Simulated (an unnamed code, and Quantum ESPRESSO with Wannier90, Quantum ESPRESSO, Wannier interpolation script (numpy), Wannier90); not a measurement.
# Do two codes agree on the Hall response of VAu4?

Aim: run one cell of VAu4 through two programs and see how far the Hall conductivities agree.

Program: unnamed code, and Quantum ESPRESSO with Wannier90. Level of theory: PBE, plane waves, spinors with spin–orbit coupling; Wannier interpolation. Results are calculated unless marked as measured.

### Step 1. The structure

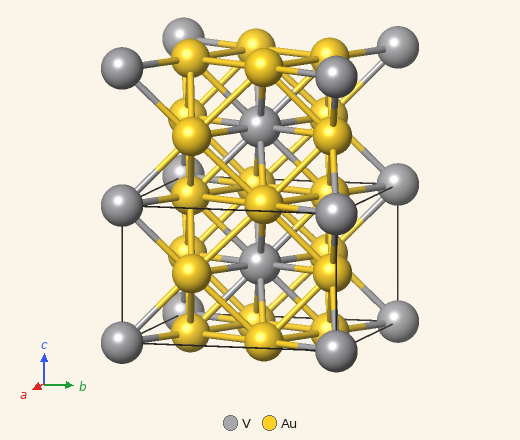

The starting structure, seen slightly off an axis (vanadium grey, gold yellow). 1×1×2 cells are drawn. This picture shows the conventional cell, with its axes. Some periodic images of atoms are drawn too.

The cell is taken from the Materials Project. The cell comes from a database of computed structures and need not be a phase that has been made.

### Step 2. The state with spin–orbit coupling, the unnamed code

Without spin–orbit coupling the anomalous Hall conductivity of a collinear magnet vanishes, so the run uses two-component states. It also sets the energy scale for the windows of the Wannier step. With the coupling on, the direction of the moments lowers the symmetry and decides which components may be finite. A path through the zone is solved too, as a test for the model.

Starting order: parallel moments, majority spin along (1.00, 0.00, 0.00).

Contents of input.yaml:

```yaml
crystal:
  lattice:
    - [-3.2455251747, 3.2455251747, 2.01502802]
    - [3.2455251747, -3.2455251747, 2.01502802]
    - [3.2455251747, 3.2455251747, -2.01502802]
  atoms:
    - { symbol: V, position: [0.0, 0.0, 0.0], spin: 1.5, spin_axis: [1.0, 0.0, 0.0] }
    - { symbol: Au, position: [0.60341642, 0.20474355, 0.80815997] }
    - { symbol: Au, position: [0.39658358, 0.79525645, 0.19184003] }
    - { symbol: Au, position: [0.20474355, 0.39658358, 0.60132713] }
    - { symbol: Au, position: [0.79525645, 0.60341642, 0.39867287] }
kpoints:
  mp_grid: { grid: [6, 6, 6] }
  band_path:
    path:
      - [0.0, 0.0, 0.0]
      - [-0.5, 0.5, 0.0]
      - [-0.5, 0.5, 0.5]
      - [0.0, 0.0, 0.0]
      - [-0.3463678619, -0.3463678619, 0.3463678619]
      - [-0.6536321381, 0.3463678619, 0.6536321381]
    npoints: 15
scf:
  occupations: { method: fermi_dirac, width: 0.05 }
  n_extra_bands: 43
  max_iter: 120
hamiltonian:
  xc: pbe
  pseudopotentials: { kind: nc_fr }
magnetization:
  noncollinear: true
  spin_orbit: true
basis:
  ecutwfc: 910.0
output:
  write_bands: true
  eigenvalues: true
checkpoint:
  write: ck
```

Run with:

```bash
$ dft run input.yaml --threads 8 --pin off --max-ram 16384MiB --backend cpu --events-out ev --progress --plain --runs-dir out
```

Numbers of over 12 decimals in the logs are rounded to 6 here.

Output:

```text
Warning: basis.ecutwfc = 910 eV is below the records' recommended 1142.878222 eV, and the density's cutoff is lower with it unless basis.ecutrho_ratio is high enough to keep the records' density cutoff: compare with a run at a higher cutoff
scf.n_extra_bands = 43 over 89 filled bands (N_el = 89.0): the run solves 132 bands
Engine: dft, x86_64-unknown-linux-gnu
Pseudopotentials: kind: nc_fr
[...]
k-point 0: bands = [... 85 lower, 18.9534, 19.5502, 19.5794, 20.1048, 20.8812, 20.8834, 21.0417, 21.1400, ... 39 higher]
  k-point 1: bands = [... 85 lower, 18.9558, 19.4974, 19.5565, 19.6808, 20.1011, 20.7871, 20.8930, 21.0002, ... 39 higher]
  k-point 2: bands = [... 85 lower, 18.9796, 19.3923, 19.5203, 19.5532, 19.8117, 20.5857, 20.7088, 20.8460, ... 39 higher]
  k-point 67: bands = [... 85 lower, 17.7585, 17.8480, 17.8481, 19.4794, 19.6977, 19.7822, 19.8124, 19.9573, ... 39 higher]
[key lines of the parts left out:]
SCF converged after 17 iterations
Magnetization: |M| = 1.9647 μB,  M = (+1.9647, -0.0013, +0.0000) μB
Free energy (F): -18085.332563 eV
Fermi energy:    19.494235 eV
```

Run time: 4.8 min. Hardware: 8 threads of Intel Xeon at 2.70GHz, shared host; peak memory 5 GiB; 36 min of CPU time.

Read from the output:

```
Fermi energy  : 19.49 eV
magnetization : 1.965 μB
```

The run ends ferromagnetic, in the typed pattern.

The cutoff lies under the one recommended for these potentials, to save time; total energies need not be converged at it.

### Step 3. Wannier functions

Hall sums need up to millions of k-points, far too many to solve directly. Wannier functions carry the Hamiltonian from a coarse mesh to any point. States in the frozen window are kept exactly on the mesh, and the wide outer window gives the s and p orbitals states to project on.

Trial orbitals: V 4s, V 4p, V 3d, Au 6s, Au 6p and Au 5d (90 spinor functions). The windows are counted from the Fermi energy of the run before: outer to 37.7 eV above it, frozen to 3.0 eV.

input.yaml, the sections that differ from step 2:

```yaml
kpoints:
  mp_grid: { grid: [6, 6, 6] }
checkpoint:
  read: ck
  post_process_only: true
output:
  wannier:
    kmesh: [4, 4, 4]
    projections:
      - { species: V, l: s, shell: 4 }
      - { species: V, l: p, shell: 4 }
      - { species: V, l: d, shell: 3 }
      - { species: Au, l: s, shell: 6 }
      - { species: Au, l: p, shell: 6 }
      - { species: Au, l: d, shell: 5 }
    seedname: w
    disentanglement:
      window: [9.74, 57.15]
      frozen_window: [9.74, 22.49]
      conv_tol: 1.0e-07
      mix: 1.0
    minimise: true
    conv_tol: 1.0e-05
    max_iter: 1500
    write_tb: true
    ahc: { kmesh: [12, 12, 12], sigma_tolerance_s_per_cm: 50.0 }
# crystal, scf, hamiltonian, magnetization, basis: as in step 2
```

Output:

```text
[...]
V: the file doesn't list 4p, so it is added from the neutral free atom
Au: the file doesn't list 6p, so it is added from the neutral free atom
[...]
Crystal: 5 atoms, lattice volume = 84.901 Å³
Basis set: ecut = 910 eV, 5297 PW (Γ)
Bands: 132, of which v1, the nominal top of the filled ones, is band 89 counted from 1 (88 counted from 0)
Symmetry: 2 space group operations + 2 with time reversal
[...]
WARN: <dir> 690 periodic images of 690 elements of H(R) lie 4.88e-4 to 1.95e-3 Å beyond their element's nearest image, near the 9.77e-4 Å window within which an element is shared among its images; whether they share it moves the interpolated H(k) by 5.9e-3 eV (Frobenius norm, root mean square over the Brillouin zone); at the model's own mesh points H(k) does not change
[key lines of the parts left out:]
Magnetization: |M| = 1.9647 μB,  M = (+1.9647, -0.0013, -0.0000) μB
Free energy (F): -18085.332563 eV
Fermi energy:    19.494235 eV
```

Wall time 11 min (8 threads); peak memory 7.9 GiB; 82 min of CPU time.

This step gave:

```yaml
gauge_invariant_spread: 70.62 Å²
total_spread: 88.71 Å²
line_searches_of_the_spread: 111
subspace_iterations: 124
mean_miss_of_frozen_states_between_mesh_points: 0.002926 eV
```

The run warns that some states missed the solver's threshold; the test on the path below shows whether that reached the model.

### Step 4. Sums over the zone

Now the model is summed over the zone. Several meshes show the convergence; the finer ones use the symmetry of the state to skip equivalent points.

A script picks the subspace from the projections, lowers the spread by a short descent, and takes spin and orbital operators from the orthonormalised projections. Pairs of states closer than 0.02 eV are damped in the spin and orbital sums (the key broadening serves the optics alone). Meshes are rounded to multiples of the Wannier mesh, and the results are averaged over the point group, which imposes its zeros and equalities. The tops of the windows are set anew from the energies on the Wannier mesh. Vectors are given as (σ_yz, σ_zx, σ_xy). The axis is that of the majority spin, which the programs print as a positive magnetization (up less down electrons); the magnetic moment of electrons points against their spin, so papers that count along it give the other sign.

Contents of berry.in:

```
seed = w
model = projections
fermi_energy = 19.49424
temperature = 300
threads = 8
electrons = 49
moments = 1.697 -0.001 0.000  0.001 -0.000 0.000  0.001 -0.000 0.000  0.001 0.000 -0.000  0.001 0.000 -0.000
meshes = 12 12 12  24 24 24  32 32 32
reduce_mesh = true
outer_window = 9.74 57.07
frozen_window = 9.74 22.49
subspace_iterations = 15
spread_steps = 150
start = atomic
broadening = 0.1
plane = -0.5 -0.5 -0.0  1 0 0  0 1 0
plane_points = 61
node_window = 0.2
node_mesh = 10
tight_binding_limit = true
bands_file = bands.tsv
path = 0 0 0  -0.5 0.5 0  -0.5 0.5 0.5  0 0 0  -0.34636786 -0.34636786 0.34636786  -0.65363214 0.34636786 0.65363214
check_window = 1.5
```

Run with:

```bash
$ python berry.py berry.in
```

Output:

```text
Wannier interpolation of Berry-phase quantities

 bands 214, functions 90, k-points 64 (4 4 4), neighbours 12
 states in the outer window: 167 to 173; frozen: 56 to 60
 subspace: Omega_I = 70.7671 A^2 after 15 iterations; least singular value of the projections 7.32e-02; spread descent 150 steps; share on the trial orbitals 0.9887
 total spread 89.1433 A^2
   n      centre (A)                     spread (A^2)
   1    0.6102    0.3823   -0.0129     1.2272
   2   -0.6720    0.1717    0.0116     1.1450
   3    0.0119    0.0053    0.6990     1.1327
   4   -0.0133    0.0108   -0.6881     1.1509
   5   -0.6822    0.2726    0.0069     1.1710
   6    0.6925   -0.1292   -0.0224     1.1610
[...]
sums are averaged over 4 operations of the point group (2 with time reversal)
 Fermi level of the model for 49 electrons at 300 K: 19.5024 eV (+8 meV from the typed one)

 bands on the path within 1.5 eV of the Fermi level: miss against the run's own, r.m.s. 5.8 meV, largest 42 meV (1395 levels)
 model ready after 366 s

 anomalous Hall conductivity at the Fermi level (S/cm)
   mesh            T = 0: yz          zx          xy    |  T: yz          zx          xy       seconds   points summed
   12   12   12       -510.7      -327.8         0.0  |      -715.7      -225.5         0.0      13.9      1728
   24   24   24        -52.3         1.1         0.0  |      -691.7      -126.4         0.0      35.0      4352
   32   32   32       -604.8      -213.3         0.0  |      -767.1      -195.6         0.0      67.7      9600
 mesh 12 12 12: spin Hall z:xy x:yz y:zx     481.2     648.6     704.8; orbital     801.9     191.2     971.4; Nernst   2.713   0.061   0.000
 mesh 24 24 24: spin Hall z:xy x:yz y:zx     461.0     629.1     753.8; orbital     777.3     124.1     946.1; Nernst   4.104   0.050   0.000
 mesh 32 32 32: spin Hall z:xy x:yz y:zx     496.3     650.1     741.7; orbital     790.0     142.9     949.3; Nernst   2.871   0.093   0.000
 without the off-diagonal position elements, mesh 24 24 24, at T:      -695.4      -128.7         0.0
 largest part removed by the averaging on the shifted mesh 12 12 12 (noise of model and mesh): ahc 27, shc 125, ohc 134

 at the Fermi level, T = 300 K: states below 48.999, density of states 4.127 /eV a cell
 anomalous Nernst conductivity yz zx xy (A/(m K)):     2.871     0.093     0.000
 plasma energies xx yy zz (eV):    2.927    2.903    3.260
 spin moment of the model (muB):    1.977   -0.002    0.000
 orbital moment about the atoms (muB):   0.0002   0.0031   0.0000
 spin Hall conductivity ((hbar/e) S/cm); rows current, columns field
   x         0.0        0.0     -181.9
             0.0        0.0      650.1
            62.2     -543.8        0.0
   y         0.0        0.0     -603.1
             0.0        0.0      392.2
           741.7     -208.0        0.0
   z      -280.8      496.3        0.0
          -522.8     -247.1        0.0
             0.0        0.0       74.9
 orbital (atom-centred) Hall conductivity ((hbar/e) S/cm); rows current, columns field
   x         0.0        0.0      215.5
             0.0        0.0      142.9
           360.4     -822.6        0.0
   y         0.0        0.0      -58.5
             0.0        0.0      349.3
           949.3      115.5        0.0
   z      -169.0      790.0        0.0
          -676.0     -243.6        0.0
             0.0        0.0     -585.5
[...]
curvature map on 61 x 61 points: largest |Omega| x y z (A^2)     5973.2     4918.9     4625.1

 touching points of neighbouring bands within 0.2 eV: 40 found (103 s; the search isn't exhaustive)
    k (fractional)              lower band  E-EF (eV)  Chern number
  -0.2671  -0.1009  -0.2983       50       0.132       +1
   0.0871   0.1281   0.4136       49       0.144 line or unresolved
   0.2230   0.1017   0.4385       50       0.126       +1
   0.2191   0.2411   0.3336       50       0.154       -1
   0.4182   0.4782  -0.3932       49       0.017       -1
   0.0225  -0.3110  -0.4201       50       0.127       -1
  -0.1891  -0.0651   0.4803       49       0.088       -1
  -0.4004   0.3999   0.4032       49      -0.051       -1
   0.1321  -0.4356  -0.0491       49      -0.180 line or unresolved
  -0.1447   0.1462   0.0269       48       0.151 line or unresolved
   0.1295   0.0863   0.3707       49       0.144 line or unresolved
  -0.1003  -0.1157  -0.4002       49       0.145 line or unresolved
  -0.1153  -0.1006  -0.3850       49       0.145 line or unresolved
   0.0632  -0.4020   0.2172       49      -0.122       +1
   0.3093  -0.0198   0.2901       50       0.127       -1
  -0.0992  -0.2680  -0.3326       50       0.132       -1
   0.3308   0.4617  -0.2953       51       0.117       -1
  -0.3503   0.1252  -0.1541       49      -0.098       -1
   0.4244   0.4416  -0.4063       50       0.049 line or unresolved
  -0.2182  -0.2409  -0.3336       50       0.154       +1
  -0.3099   0.0204  -0.2909       50       0.127       +1
   0.4782   0.2310  -0.4194       49      -0.068       +1
   0.1458  -0.1452  -0.0278       48       0.151 line or unresolved
   0.1358  -0.0450   0.4994       48       0.075       +1
   0.0638   0.1881   0.2267       49       0.089 line or unresolved
  -0.4349   0.1327   0.3522       49      -0.178 line or unresolved
  -0.1277   0.4383   0.0424       49      -0.189 line or unresolved
   0.1878   0.0645  -0.4787       49       0.088       +1
   0.1265  -0.3506   0.3750       49      -0.097       +1
  -0.2791   0.1022   0.3988       49       0.012       -1
   0.2322   0.4740  -0.2847       49      -0.069       -1
  -0.0442   0.1351   0.4088       48       0.074       -1
   0.2398   0.4626   0.1994       50       0.141       +1
   0.3317  -0.1210  -0.0550       48      -0.071 line or unresolved
  -0.2410  -0.2172  -0.2071       50       0.152       -1
  -0.4777  -0.4193  -0.4956       49       0.019 line or unresolved
   0.4395  -0.1279  -0.3526       49      -0.189 line or unresolved
  -0.3551   0.3579  -0.3307       49      -0.096 line or unresolved
  -0.2309  -0.4772   0.2901       49      -0.069       +1
  -0.1361   0.0440  -0.4996       48       0.075       -1

 done after 674 s
```

Wall time 11 min (8 threads); peak memory 2.5 GiB.

The model follows the run's bands within 1.5 eV of the Fermi energy to 5.8 meV r.m.s. and 42 meV at worst, inside the 50 and 400 meV that were set as limits.

On the meshes from coarse to fine the Hall conductivity along the spin axis at 300 K reads -716, -692 and -767 S/cm. The last step changes it by about 10 %.

On the meshes from coarse to fine the spin Hall component x:yz at 300 K reads 649, 629 and 650 (hbar/e) S/cm. The last step changes it by about 3 %.

T = 300 K, mesh [32, 32, 32]. The anomalous Hall conductivity by shift of the Fermi energy, zero at the neutral filling:

| shift of the Fermi energy (eV) | yz (S/cm) | zx (S/cm) |
| --- | --- | --- |
| -1.4 | 427 | 54.8 |
| -1.2 | 243 | 62.1 |
| -1.0 | 99 | 78.2 |
| -0.8 | 273 | -148 |
| -0.6 | 32.5 | 270 |
| -0.4 | -481 | 298 |
| -0.2 | -288 | -197 |
| 0.0 | -767 | -196 |
| 0.2 | -689 | -120 |
| 0.4 | -384 | 145 |
| 0.6 | -55.8 | 132 |
| 0.8 | 152 | 17.2 |
| 1.0 | 429 | -138 |
| 1.2 | 322 | -252 |
| 1.4 | 550 | -396 |

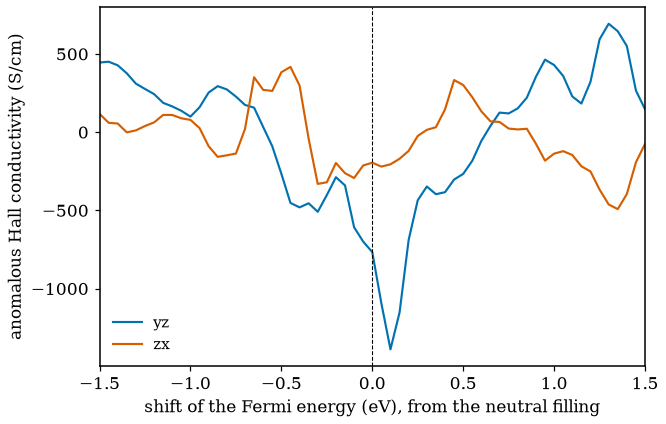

Anomalous Hall conductivity against shift of the Fermi energy.

T = 300 K, mesh [32, 32, 32]. The spin Hall conductivity, x:yz by shift of the Fermi energy, zero at the neutral filling:

| shift of the Fermi energy (eV) | spin Hall conductivity, x:yz ((hbar/e) S/cm) |
| --- | --- |
| -1.4 | 534 |
| -1.2 | 464 |
| -1.0 | 446 |
| -0.8 | 305 |
| -0.6 | 245 |
| -0.4 | 256 |
| -0.2 | 505 |
| 0.0 | 650 |
| 0.2 | 444 |
| 0.4 | 303 |
| 0.6 | 212 |
| 0.8 | 148 |
| 1.0 | 181 |
| 1.2 | 271 |
| 1.4 | 445 |

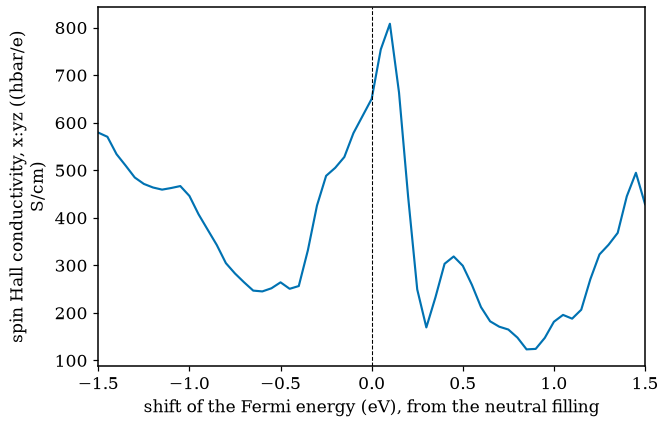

Spin Hall conductivity, x:yz against shift of the Fermi energy.

### Step 5. The state with spin–orbit coupling, Quantum ESPRESSO

The second program starts from the same cell and the same pattern of moments (typed as fractions of the valence charge, somewhat larger).

Starting order: parallel moments, majority spin along (1.00, 0.00, 0.00).

Contents of scf.in:

```
&control
  calculation = 'scf', prefix = 'w', outdir = './tmp', pseudo_dir = './pseudo'
/
&system
  ibrav = 0, nat = 5, ntyp = 2
  ecutwfc = 71
  occupations = 'smearing', smearing = 'fd', degauss = 0.003675
  nbnd = 133
  noncolin = .true., lspinorb = .true.
  starting_magnetization(1) = 0.173, angle1(1) = 90.0000, angle2(1) = 0.0000
/
&electrons
  conv_thr = 1e-09, mixing_beta = 0.4, mixing_mode = 'plain', electron_maxstep = 100
/
CELL_PARAMETERS angstrom
 -3.24552517 3.24552517 2.01502802
 3.24552517 -3.24552517 2.01502802
 3.24552517 3.24552517 -2.01502802
ATOMIC_SPECIES
 V 1.0 V.upf
 Au 1.0 Au.upf
ATOMIC_POSITIONS crystal
 V 0.00000000 0.00000000 0.00000000
 Au 0.60341642 0.20474355 0.80815997
 Au 0.39658358 0.79525645 0.19184003
 Au 0.20474355 0.39658358 0.60132713
 Au 0.79525645 0.60341642 0.39867287
K_POINTS automatic
 6 6 6 0 0 0
```

Run with:

```bash
$ OMP_NUM_THREADS=1 mpirun -n 8 pw.x -nk 8 -in scf.in > scf.out
```

Output:

```text
[excerpt: banner, timings and solver notes left out]
Program PWSCF v.7.5 starts
     bravais-lattice index     =            0
     lattice parameter (alat)  =       9.4726  a.u.
     unit-cell volume          =     572.9380 (a.u.)^3
     number of atoms/cell      =            5
     number of atomic types    =            2
     number of electrons       =        89.00
     number of Kohn-Sham states=          133
[...]
Called by *egterg:
     Called by h_psi:
     General routines
     Parallel routines
=------------------------------------------------------------------------------=
   JOB DONE.
=------------------------------------------------------------------------------=
=------------------------------------------------------------------------------=
   JOB DONE.
=------------------------------------------------------------------------------=
[key lines of the parts left out:]
total magnetization       =     1.97     0.00     0.00 Bohr mag/cell
!    total energy              =   -1329.24802625 Ry
the Fermi energy is    19.4944 ev
convergence has been achieved in  20 iterations
```

Numbers from this step:

| Item | Value |
| --- | --- |
| Fermi energy | 19.49 eV |
| magnetization | 1.97, 0, 0 μB |
| absolute magnetization | 2.27 μB |

The run ends ferromagnetic, in the typed pattern.

### Step 6. States on the Wannier mesh

This interface needs every point of a uniform mesh, without symmetry, and many empty states for the outer window.

Contents of nscf.in:

```
&control
  calculation = 'nscf', prefix = 'w', outdir = './tmp', pseudo_dir = './pseudo', verbosity = 'low'
/
&system
  ibrav = 0, nat = 5, ntyp = 2
  ecutwfc = 71
  occupations = 'smearing', smearing = 'fd', degauss = 0.003675
  nbnd = 222
  noncolin = .true., lspinorb = .true.
  starting_magnetization(1) = 0.173, angle1(1) = 90.0000, angle2(1) = 0.0000
  nosym = .true., noinv = .true.
/
&electrons
  conv_thr = 1e-09, mixing_beta = 0.4, mixing_mode = 'plain', electron_maxstep = 100, diago_full_acc = .true.
/
CELL_PARAMETERS angstrom
 -3.24552517 3.24552517 2.01502802
 3.24552517 -3.24552517 2.01502802
 3.24552517 3.24552517 -2.01502802
ATOMIC_SPECIES
 V 1.0 V.upf
 Au 1.0 Au.upf
ATOMIC_POSITIONS crystal
 V 0.00000000 0.00000000 0.00000000
 Au 0.60341642 0.20474355 0.80815997
 Au 0.39658358 0.79525645 0.19184003
 Au 0.20474355 0.39658358 0.60132713
 Au 0.79525645 0.60341642 0.39867287
K_POINTS crystal
64
 0.0000000000 0.0000000000 0.0000000000 0.01562500
 0.0000000000 0.0000000000 0.2500000000 0.01562500
 0.0000000000 0.0000000000 0.5000000000 0.01562500
 ... (the rest of the uniform mesh)
```

Run with:

```bash
$ OMP_NUM_THREADS=1 mpirun -n 8 pw.x -nk 8 -in nscf.in > nscf.out
```

Output:

```text
[excerpt: banner, timings and solver notes left out]
[banner, memory and clock lines left out]
     bravais-lattice index     =            0
     lattice parameter (alat)  =       9.4726  a.u.
     unit-cell volume          =     572.9380 (a.u.)^3
     number of atoms/cell      =            5
     number of atomic types    =            2
     number of electrons       =        89.00
     number of Kohn-Sham states=          222
     kinetic-energy cutoff     =      71.0000  Ry
     charge density cutoff     =     284.0000  Ry
[...]
51.4670  51.4682  51.6768  51.6805  52.2666  52.4366  52.9301  53.0361
    53.4175  53.5377  54.1908  54.1910  54.4211  54.4221  54.7454  54.9339
    55.2457  55.3577  55.4134  55.4447  55.7461  55.7878  56.4085  56.5993
    58.2461  58.4351  59.3748  59.4512  59.5415  59.5774  59.5776  59.6143
    59.6724  59.6839  60.2707  60.4944  60.7737  60.7746
     the Fermi energy is    19.5122 ev
     (compare with:    19.4944 eV, computed in scf)
     XML data file, pseudopotentials, collected wavefunctions
```

[end of part 1 of 2]

[Logs and program files are shortened in this print: banners, set-up blocks, solver, clock and traceback lines can be left out without a mark of their own.]

[Logs are printed without paths, hosts, clocks, repeated set-up lines and the standing remarks that a program may print on its own settings, such as how far it seeks lower states.]

[Hosts, paths, dates, database ids (printed as entryN), source tags and the programs' standing remarks are cut or masked in the printed files.]

[Where a cell is said to come from a database of computed structures, the database is the Materials Project.]

[Lattice constants of own cells that a recipe calls measured were typed without a cited source.]
